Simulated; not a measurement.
# H_i in GaP by r²SCAN and HSE06

An H interstitial, placed at a bond centre next to P (H_i) in GaP (F4̄3m), in a supercell of 54 atoms, run with r²SCAN and with HSE06, both on r²SCAN geometries. Chemical potentials are those of the pure elements in each functional. Each panel has its own valence edge at zero. The table lists the levels that lie inside the gap in both.

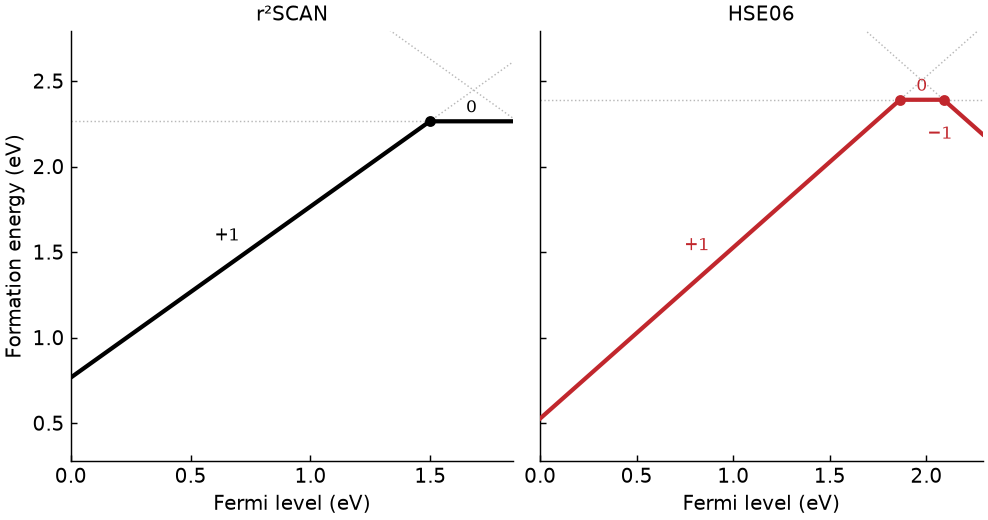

| level above the valence edge (eV) | r²SCAN | HSE06 |
| --- | --- | --- |
| ε(+1/0) | 1.50 | 1.86 |
| gap | 1.85 | 2.29 |

The gap opens from 1.85 eV in r²SCAN to 2.29 eV in HSE06. Through the gap the lowest state goes +1 → 0 in r²SCAN and +1 → 0 → −1 in HSE06. ε(+1/0) moves up by 0.37 eV, counted from each one's valence edge. Under these conditions the neutral defect costs 2.26 eV in r²SCAN and 2.39 eV in HSE06. Charge states from +1 to −1 were run. Only this site was run; in some charge states another one may be lower. Dotted lines continue the other charge states.

Unless a measurement is named, the values are calculated.

Wall times in the study that this comes from, which may hold more runs than are used here, on shared hosts:

| run | level | formula | atoms | charge | k-mesh | cutoff | hardware | runs | wall time |
| --- | --- | --- | --- | --- | --- | --- | --- | --- | --- |
| cell relaxation | r2SCAN | GaP | 2 | 0 | 9×9×9 | 500 eV | 1 × NVIDIA GB200 (shared by up to 2 runs) with 32 threads of Arm Neoverse V2 | 1 | 1.7 s |
| SCF | r2SCAN | GaP | 2 to 54 | 0 | 1×1×1 to 9×9×9 | 500 eV | 1 × NVIDIA GB200 (shared by up to 2 runs) with 32 threads of Arm Neoverse V2 | 3 | 1 to 2 s each |
| relaxation of atoms | r2SCAN | Ga27P27H; GaP | 2 to 55 | -1 to +1 | 2×2×2 to 6×6×6 | 500 eV | 1 × NVIDIA GB200 (shared by up to 2 runs) with 32 threads of Arm Neoverse V2 | 3 | 2.2 to 15 s each |
| relaxation of atoms | r2SCAN, spin-polarised | Ga27P27H | 55 | 0 | 2×2×2 | 500 eV | 1 × NVIDIA GB200 (shared by up to 2 runs) with 32 threads of Arm Neoverse V2 | 1 | 21 s |
| SCF, from a saved state | r2SCAN | Ga27P27H | 55 | -1 to +1 | 2×2×2 | 500 eV | 1 × NVIDIA GB200 (shared by up to 2 runs) with 32 threads of Arm Neoverse V2 | 2 | 3.2 to 3.3 s each |
| SCF and fields at the nuclei, from a saved state | r2SCAN, spin-polarised | Ga27P27H | 55 | 0 | 2×2×2 | 500 eV | 1 × NVIDIA GB200 (shared by up to 2 runs) with 32 threads of Arm Neoverse V2 | 1 | 8.7 s |
| SCF and bands | r2SCAN | GaP | 2 | 0 | 6×6×6 | 500 eV | 1 × NVIDIA GB200 (shared by up to 2 runs) with 32 threads of Arm Neoverse V2 | 1 | 2.9 s |
| place-levels (post-processing) | r2SCAN | Ga27P27H | 55 | 0 | – | – | 32 threads of Arm Neoverse V2 | 1 | 0.16 s |
| SCF | HSE06 | Ga27P27H; GaP | 2 to 55 | -1 to +1 | 2×2×2 to 6×6×6 | 420 eV | 1 × NVIDIA GB200 (shared by up to 2 runs) with 32 threads of Arm Neoverse V2 | 4 | 2.4 to 24 s each |
| SCF and fields at the nuclei | HSE06, spin-polarised | Ga27P27H | 55 | 0 | 2×2×2 | 420 eV | 1 × NVIDIA GB200 (shared by up to 2 runs) with 32 threads of Arm Neoverse V2 | 1 | 50 s |
| place-levels (post-processing) | HSE06 | Ga27P27H | 55 | 0 | – | – | 32 threads of Arm Neoverse V2 | 1 | 0.18 s |

Each time is that of one step. Some steps read the files of earlier runs, which need not all be listed here.
